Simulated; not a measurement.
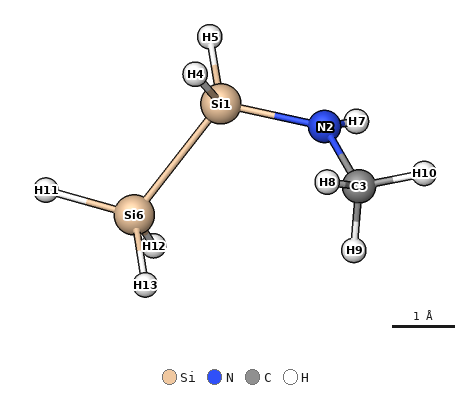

**Figure 1.** The structure as given in the input (ball-and-stick view, seen at a tilt; atoms are numbered from 1 in the order of the input).

## Single-point calculation of CH₉NSi₂

CH₉NSi₂, computed with RKS PBE0-D4/def2-TZVPP.

The geometry is the reactant side of a reaction. The reaction was set up to form N2–H4 and to break Si1–N2 and Si1–H4 (atoms counted from 1 in the order of the input); sticks are drawn by distance alone. The geometry comes from this level: PBE0-D4/def2-TZVP.

### What the program printed
```
Functional definition: PBE0
  name "PBE0"
  cite "Adamo & Barone, J. Chem. Phys. 110, 6158 (1999) doi:10.1063/1.478522"
  cite "Perdew, Burke & Ernzerhof, Phys. Rev. Lett. 77, 3865 (1996) doi:10.1103/PhysRevLett.77.3865"
  parent pbe
  parameter a = 0.25
  parameter kappa = 0.804
  parameter beta = 0.06672455060314922
  exchange = (1 - a)*pbe_x(kappa = kappa, mu = beta*pi^2/3) + a*exact_x
  correlation = pbe_c(beta = beta)
1448 factors; their error is unknown
mean field evaluation 1: about -18413.8774 eV, gradient 5.8e1 eV
mean field evaluation 2: about -18403.4518 eV, gradient 8.6e1 eV
mean field evaluation 4: about -18420.7823 eV, gradient 4.4e0 eV
mean field evaluation 8: about -18420.8205 eV, gradient 3.1e-2 eV
mean field evaluation 16: about -18420.8500 eV, gradient 2.9e-5 eV
mean field -18420.85000305 eV, -676.9537515116 hartree, gradient 2.9e-5 eV, S^2 0.000000; 0 other end points of the search recorded, 0 dependent functions left out
reference -18420.85004093 eV, -676.9537529036 hartree; 25, 25 occupied and 247, 247 virtual orbitals, 1448 factors
Total energy: -18421.07839089 eV, -676.9621446096 hartree
```

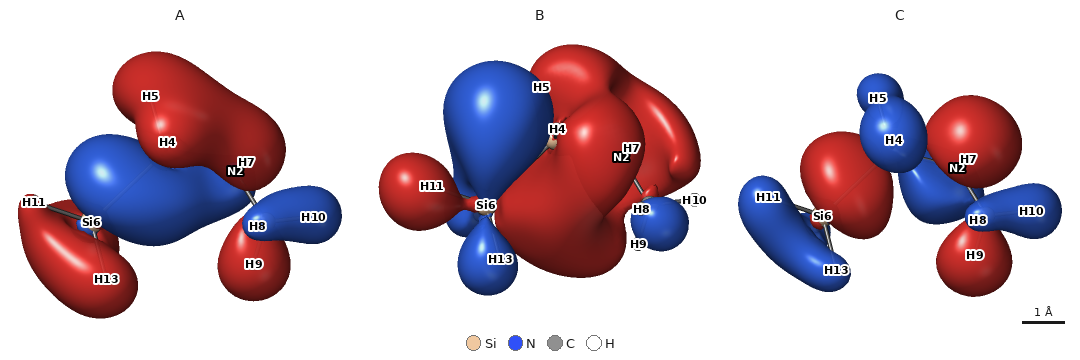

**Figure 2.** Three frontier orbitals at ±0.06 Å⁻³ᐟ² (blue and red are the two phases). A is the HOMO−1 (−8.61 eV). It lies mainly on Si1 (30 %), Si6 (25 %) and N2 (15 %). C is the HOMO (−6.59 eV). It lies mainly on N2 (45 %), Si6 (15 %) and Si1 (15 %). B is the LUMO (−0.05 eV). By Hirshfeld shares it lies mainly on Si1 (35 %) and Si6 (20 %). The HOMO–LUMO gap is 6.54 eV between the orbital energies.

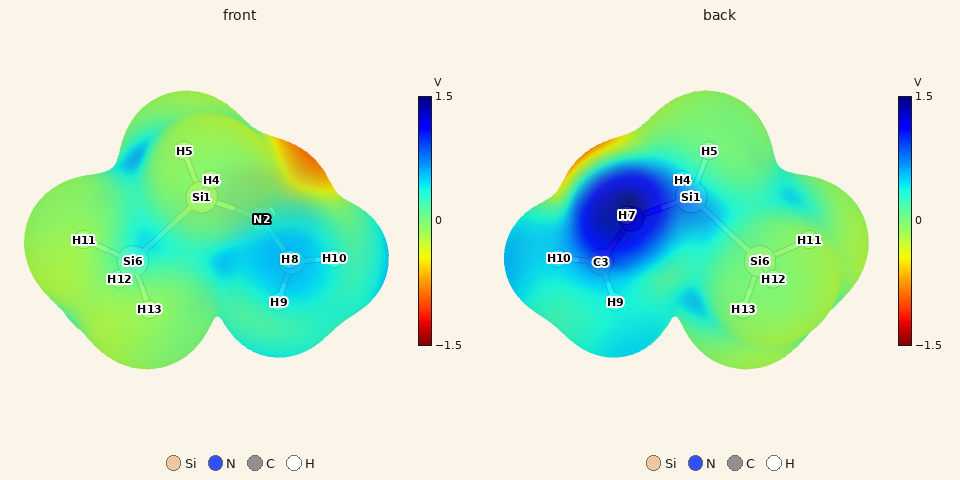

**Figure 3.** The electrostatic potential painted on the density surface at 0.001 e/bohr³, seen face on and from behind; red is negative and blue positive.

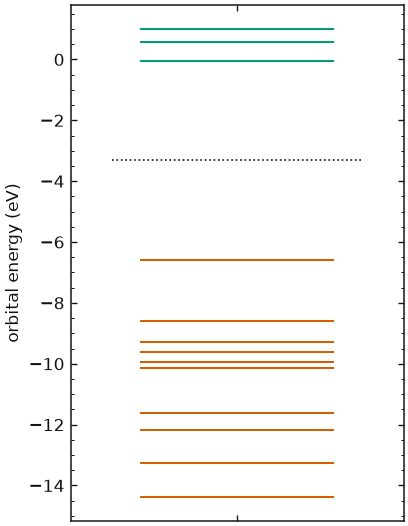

**Figure 4.** Orbital energies near the frontier; the dotted line parts filled from empty levels, and levels within 0.02 eV of each other stand side by side. Highest filled −6.59 eV, lowest empty −0.05 eV, 6.54 eV apart.

This output came from the following input.

### The input
```yaml
crystal:
  periodic: [false, false, false]
  atoms:
    - {symbol: Si, position_ang: [-0.128582, -0.004666, 1.148849]}
    - {symbol: N, position_ang: [-0.620727, 1.241871, 0.067965]}
    - {symbol: C, position_ang: [0.192657, 1.668544, -1.050733]}
    - {symbol: H, position_ang: [1.171627, 0.390254, 1.763379]}
    - {symbol: H, position_ang: [-1.172497, -0.105507, 2.205350]}
    - {symbol: Si, position_ang: [0.168835, -2.124385, 0.167862]}
    - {symbol: H, position_ang: [-1.610083, 1.354410, -0.086824]}
    - {symbol: H, position_ang: [1.246621, 1.658395, -0.759916]}
    - {symbol: H, position_ang: [0.092159, 1.034431, -1.941747]}
    - {symbol: H, position_ang: [-0.049438, 2.695741, -1.337036]}
    - {symbol: H, position_ang: [0.640585, -3.121960, 1.169706]}
    - {symbol: H, position_ang: [-1.108051, -2.621980, -0.418282]}
    - {symbol: H, position_ang: [1.176994, -2.065247, -0.928673]}
basis:
  gaussian: {orbitals: def2-TZVPP}
hamiltonian: {xc: pbe0, dispersion: d4}
output: {orbitals: {seedname: orbitals}}
```

Run as:
```bash
dft run in.yaml --threads 4 --pin off --events-out ev --progress --plain --max-ram 9574MiB
```

### Summary

```csv
quantity,value
outcome,converged
total energy,−18421.0784 eV
mean-field energy,−18420.8500 eV
dispersion energy,−0.2283 eV
SCF solution under orbital rotations,stable
HOMO,−6.59 eV
LUMO,−0.05 eV
hardware,"4 threads of Intel Xeon @ 2.50GHz, 180 GiB of memory available, shared host"
wall time,6 s (CPU time 20 s)
peak memory,0.69 GiB
```
